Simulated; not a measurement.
# Atoms in Ti₂CuS₄

Ti₂CuS₄ in the cubic space group Fd3̄m, with a = 9.869 Å. This is the relaxed structure, by PBEsol.

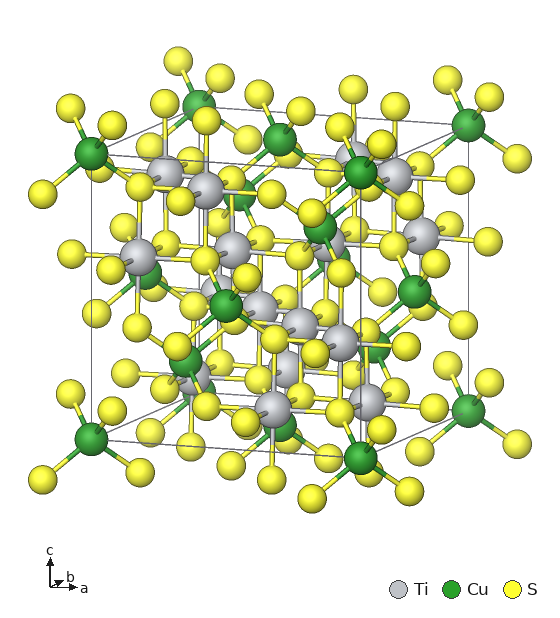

Thin lines mark the conventional cell. Atoms beyond the cell are drawn where they complete the neighbours of those inside.

**How many S atoms surround each Ti, and how are they arranged?** Six S, at the corners of an octahedron, 2.43 Å away.

**How many S atoms surround each Cu, and how are they arranged?** Four S, at the corners of a regular tetrahedron, 2.21 Å away.

**And seen from S: to which atoms is it bound?** To one Cu and three Ti.

Measured cost: 40 s on 4 threads of Arm Neoverse V1, shared host (cell relaxation, PBEsol, Ti2CuS4, 14 atoms, k-mesh 6×6×6, cutoff 420 eV).
